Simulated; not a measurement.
# CH3AlO2S: single points with varied inputs, part 2 of 2

Gaussian basis; the settings change from run to run. Earlier steps stand in the parts before.

## 7. wB97/def2-TZVPD

Set apart from the defaults: unrestricted orbitals.

The input, in.yaml:

```yaml
crystal:
  periodic: [false, false, false]
  atoms:
    - {symbol: S, position_ang: [1.470583, -2.004588, 1.525566]}
    - {symbol: Al, position_ang: [0.418869, -0.587387, 0.286783]}
    - {symbol: O, position_ang: [0.071776, -0.334773, -1.377206]}
    - {symbol: C, position_ang: [-0.635773, 0.832112, -0.956021]}
    - {symbol: O, position_ang: [-0.496020, 0.857890, 0.465742]}
    - {symbol: H, position_ang: [1.141911, -1.303356, 2.627895]}
    - {symbol: H, position_ang: [-1.693416, 0.754433, -1.231343]}
    - {symbol: H, position_ang: [-0.185929, 1.728470, -1.397214]}
basis:
  gaussian: {orbitals: def2-TZVPD}
magnetization: {spin_polarized: true, initial_magnetization: 0}
hamiltonian: {xc: {name: wB97}}
```

Run with:

```
> dft run in.yaml --threads 2 --pin off --events-out ev --progress --plain --max-ram 4352MiB
```

Log:

```text
Functional definition: wB97
  name "wB97"
  cite "Chai & Head-Gordon, J. Chem. Phys. 128, 084106 (2008) doi:10.1063/1.2834918"
  cite "Becke, J. Chem. Phys. 107, 8554 (1997) doi:10.1063/1.475007"
  parameter omega = 0.4/bohr
  parameter cx1 = 1.13116
  parameter cx2 = -2.74915
  parameter cx3 = 12.0900
  parameter cx4 = -5.71642
  parameter css1 = -2.55352
  parameter css2 = 11.8926
  parameter css3 = -26.9452
  parameter css4 = 17.0927
  parameter cos1 = 3.99051
  parameter cos2 = -17.0066
  parameter cos3 = 1.07292
  parameter cos4 = 8.88211
  # The coefficients of nought are those of the uniform gas.
  exchange = spin_sum(e_x_unif_sr(omega)*poly(b97_u_x, 1, cx1, cx2, cx3, cx4)) + exact_x_lr(omega)
  correlation = spin_sum(e_c_pw_same_spin*poly(b97_u_same, 1, css1, css2, css3, css4))
      + integral(e_c_pw_opposite_spin*poly(b97_u_opposite, 1, cos1, cos2, cos3, cos4))
1252 factors; their error is unknown
515 factors; integrals over basis functions are off by at most 5.3e-5 eV
mean field evaluation 1: about -22609.9422 eV, gradient 4.4e1 eV
mean field evaluation 2: about -22608.9255 eV, gradient 5.0e1 eV
mean field evaluation 4: about -22616.6752 eV, gradient 1.1e0 eV
mean field evaluation 8: about -22616.6594 eV, gradient 2.8e-1 eV
mean field evaluation 16: about -22616.6596 eV, gradient 2.3e-4 eV
mean field -22616.65961328 eV, -831.1469106655 hartree, gradient 3.6e-5 eV, S^2 0.000000; 0 other end points of the search recorded, 0 dependent functions left out
reference -22616.65959608 eV, -831.1469100335 hartree; 27, 27 occupied and 206, 206 virtual orbitals, 1252 factors
Total energy: -22616.65959608 eV, -831.1469100335 hartree
```

Wall time 24 s (2 threads of Arm Neoverse V1, shared host); peak memory 0.73 GiB.

⟨S²⟩ 0.000.

## 8. SPW92/def2-SVP

Set apart from the defaults: atoms shaken by 0.15 Å.

The input, in.yaml:

```yaml
crystal:
  periodic: [false, false, false]
  atoms:
    - {symbol: S, position_ang: [1.473034, -2.078518, 1.239796]}
    - {symbol: Al, position_ang: [0.208955, -0.693772, 0.164883]}
    - {symbol: O, position_ang: [-0.088332, -0.323873, -1.349121]}
    - {symbol: C, position_ang: [-0.487078, 1.026245, -0.997608]}
    - {symbol: O, position_ang: [-0.504014, 0.925117, 0.748963]}
    - {symbol: H, position_ang: [1.114770, -1.119388, 2.745811]}
    - {symbol: H, position_ang: [-1.575538, 0.486642, -1.396198]}
    - {symbol: H, position_ang: [0.032391, 1.662205, -1.383336]}
basis:
  gaussian: {orbitals: def2-SVP}
hamiltonian: {xc: {name: SPW92}}
```

The command is unchanged.

Log:

```text
Functional definition: SPW92
  name "SPW92"
  cite "Dirac, Proc. Camb. Phil. Soc. 26, 376 (1930) doi:10.1017/S0305004100016108"
  cite "Slater, Phys. Rev. 81, 385 (1951) doi:10.1103/PhysRev.81.385"
  cite "Perdew & Wang, Phys. Rev. B 45, 13244 (1992) doi:10.1103/PhysRevB.45.13244"
  exchange = slater_x
  correlation = pw_c
1016 factors; their error is unknown
mean field evaluation 1: about -22486.7236 eV, gradient 6.5e1 eV
mean field evaluation 2: about -22375.4757 eV, gradient 1.9e2 eV
mean field evaluation 4: about -22494.4641 eV, gradient 1.6e1 eV
mean field evaluation 8: about -22495.3061 eV, gradient 4.8e-1 eV
mean field evaluation 16: about -22495.2509 eV, gradient 9.7e-4 eV
mean field -22495.25094004 eV, -826.6852242179 hartree, gradient 3.6e-5 eV, S^2 0.000000; 0 other end points of the search recorded, 0 dependent functions left out
reference -22495.25097290 eV, -826.6852254253 hartree; 27, 27 occupied and 66, 66 virtual orbitals, 1016 factors
Total energy: -22495.25097290 eV, -826.6852254253 hartree
```

Wall time 0.8 s (2 threads of Arm Neoverse V1, shared host).

## 9. revPBE0/cc-pVTZ

Set apart from the defaults: a grid of angular degree 47, D4 dispersion, the search for lower states set to full.

The input, in.yaml:

```yaml
crystal:
  periodic: [false, false, false]
  atoms:
    - {symbol: S, position_ang: [1.470583, -2.004588, 1.525566]}
    - {symbol: Al, position_ang: [0.418869, -0.587387, 0.286783]}
    - {symbol: O, position_ang: [0.071776, -0.334773, -1.377206]}
    - {symbol: C, position_ang: [-0.635773, 0.832112, -0.956021]}
    - {symbol: O, position_ang: [-0.496020, 0.857890, 0.465742]}
    - {symbol: H, position_ang: [1.141911, -1.303356, 2.627895]}
    - {symbol: H, position_ang: [-1.693416, 0.754433, -1.231343]}
    - {symbol: H, position_ang: [-0.185929, 1.728470, -1.397214]}
basis:
  gaussian: {orbitals: cc-pVTZ, final_grid: {core_spheres: 20, valence_spheres: 16, degree: 47}}
hamiltonian: {xc: {name: revPBE0}, dispersion: d4}
scf: {lower_state_search: full}
output: {forces: true}
```

The command is unchanged.

Log:

```text
Functional definition: revPBE0
  name "revPBE0"
  cite "Zhang & Yang, Phys. Rev. Lett. 80, 890 (1998) doi:10.1103/PhysRevLett.80.890"
  cite "Adamo & Barone, J. Chem. Phys. 110, 6158 (1999) doi:10.1063/1.478522"
  cite "Perdew, Burke & Ernzerhof, Phys. Rev. Lett. 77, 3865 (1996) doi:10.1103/PhysRevLett.77.3865"
  parameter a = 0.25
  parameter kappa = 1.245
  parameter beta = 0.06672455060314922
  exchange = (1 - a)*pbe_x(kappa = kappa, mu = beta*pi^2/3) + a*exact_x
  correlation = pbe_c(beta = beta)
1256 factors; their error is unknown
mean field evaluation 1: about -22604.7931 eV, gradient 6.3e1 eV
mean field evaluation 2: about -22591.4769 eV, gradient 1.1e2 eV
mean field evaluation 4: about -22611.8296 eV, gradient 3.6e0 eV
mean field evaluation 8: about -22611.8593 eV, gradient 1.7e-1 eV
mean field evaluation 16: about -22611.8819 eV, gradient 3.6e-4 eV
mean field -22611.88187298 eV, -830.9713319481 hartree, gradient 3.7e-5 eV, S^2 0.000000; 0 other end points of the search recorded, 0 dependent functions left out
the calculation of the forces begins
reference -22611.88191270 eV, -830.9713334078 hartree; 27, 27 occupied and 173, 173 virtual orbitals, 1256 factors
Total energy: -22612.28477019 eV, -830.9861381472 hartree
Atom 0 at     1.470583    -2.004588     1.525566 Å, force     0.077063    -0.112718     0.032016 eV/Å
Atom 1 at     0.418869    -0.587387     0.286783 Å, force     0.153800    -0.211100     0.178254 eV/Å
Atom 2 at     0.071776    -0.334773    -1.377206 Å, force     0.011485    -0.077170    -0.361900 eV/Å
Atom 3 at    -0.635773     0.832112    -0.956021 Å, force    -0.067735     0.089991    -0.077592 eV/Å
Atom 4 at    -0.496020     0.857890     0.465742 Å, force    -0.156606     0.276543     0.186377 eV/Å
Atom 5 at     1.141911    -1.303356     2.627895 Å, force    -0.010300     0.024578     0.052089 eV/Å
Atom 6 at    -1.693416     0.754433    -1.231343 Å, force     0.001413     0.008473    -0.005142 eV/Å
Atom 7 at    -0.185929     1.728470    -1.397214 Å, force    -0.009120     0.001403    -0.004101 eV/Å
Dipole moment:     0.084702    -0.083758     0.269349 e Å
```

It took 8.5 s on 2 threads of Arm Neoverse V1, shared host; peak memory 0.51 GiB.

Largest force 0.370 eV/Å, dipole 1.41 D.

## 10. r2SCANh/pcseg-2

This run has charge +1, multiplicity 2, the search for lower states set to light.

in.yaml: that of step 9 with these lines changed.

```diff
@@ -12,5 +12,6 @@
 basis:
-  gaussian: {orbitals: cc-pVTZ, final_grid: {core_spheres: 20, valence_spheres: 16, degree: 47}}
-hamiltonian: {xc: {name: revPBE0}, dispersion: d4}
-scf: {lower_state_search: full}
-output: {forces: true}
+  gaussian: {orbitals: pcseg-2}
+total_charge: 1
+magnetization: {spin_polarized: true, initial_magnetization: 1}
+hamiltonian: {xc: {name: r2SCANh}}
+scf: {lower_state_search: light}
```

Same command.

Log:

```text
Functional definition: r2SCANh
  name "r2SCANh"
  cite "Bursch, Neugebauer, Ehlert & Grimme, J. Chem. Phys. 156, 134105 (2022) doi:10.1063/5.0086040"
  cite "Furness, Kaplan, Ning, Perdew & Sun, J. Phys. Chem. Lett. 11, 8208 (2020) doi:10.1021/acs.jpclett.0c02405"
  cite "Furness, Kaplan, Ning, Perdew & Sun, J. Phys. Chem. Lett. 11, 9248 (2020) doi:10.1021/acs.jpclett.0c03077"
  parent r2scan
  parameter a = 0.1
  parameter k0 = 0.174
  parameter k1 = 0.065
  parameter a1 = 4.9479
  exchange = (1 - a)*r2scan_x(k0 = k0, k1 = k1, a1 = a1) + a*exact_x
  correlation = r2scan_c
1134 factors; their error is unknown
mean field evaluation 1: about -22584.1063 eV, gradient 7.0e1 eV
mean field evaluation 2: about -22266.5170 eV, gradient 2.1e2 eV
mean field evaluation 4: about -22598.6032 eV, gradient 2.7e1 eV
mean field evaluation 8: about -22603.6797 eV, gradient 2.6e0 eV
mean field evaluation 16: about -22603.7532 eV, gradient 1.0e-2 eV
mean field evaluation 32: about -22602.8977 eV, gradient 8.8e0 eV
mean field -22603.75322106 eV, -830.6726094997 hartree, gradient 2.1e-5 eV, S^2 0.758818; 5 other end points of the search recorded, 0 dependent functions left out
reference -22603.75323527 eV, -830.6726100220 hartree; 27, 26 occupied and 173, 174 virtual orbitals, 1134 factors
Total energy: -22603.75323527 eV, -830.6726100220 hartree
```

Wall time 45 s (2 threads of Arm Neoverse V1, shared host); peak memory 0.73 GiB.

⟨S²⟩ 0.759.

## 11. The runs in one table

```
             level  charge  multiplicity  geometry  functions  energy (eV)   time
  CAM-B3LYP/6-31G*       0             1    shaken         89   -22596.726  4.6 s
wPBEh/x2c-TZVPPall       0             1   relaxed        219   -22651.636   12 s
    RPA/def2-mTZVP       0             1   relaxed        120   -22578.505  0.9 s
   BLYP/def2-TZVPD       0             1   relaxed        233   -22616.910    6 s
wB97X-V/def2-TZVPP       0             3    scaled        219   -22606.261   76 s
   wB97/def2-TZVPD       0             1   relaxed        233   -22616.660   24 s
    SPW92/def2-SVP       0             1    shaken         93   -22495.251  0.8 s
   revPBE0/cc-pVTZ       0             1   relaxed        200   -22612.285  8.5 s
   r2SCANh/pcseg-2       1             2   relaxed        200   -22603.753   45 s
```

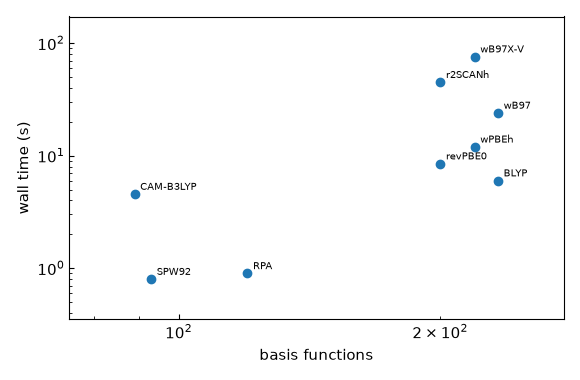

Wall time against the number of basis functions (shared host).

## 12. Outcome

What follows sums up all 2 parts.

| quantity | value |
| --- | --- |
| runs | 9 |
| quickest | SPW92/def2-SVP, 0.8 s |
| slowest | wB97X-V/def2-TZVPP, 76 s |
| spread of total energies, same state and geometry | 73.1 eV |
| dipole, same state and geometry | 1.37 to 1.47 D |

Run time spans a factor of 95, from SPW92/def2-SVP to wB97X-V/def2-TZVPP. The jobs differ in tasks and options as well as level. Total energies at one charge and spin differ by 73 eV between levels, so only differences within one level mean anything. Some of these runs are scalar-relativistic and others not, which shifts the totals of all-electron atoms past neon by eV; core potentials, where a basis has them, take the core out of the total altogether. At the PBE0-D4/def2-TZVP geometry and in the same state, runs without warnings or point charges leave forces up to 1.11 eV/Å (BLYP/def2-TZVPD), against 65.1 eV/Å where the atoms were moved. At that geometry and state the dipole changes by 8 % between the lowest and highest value.
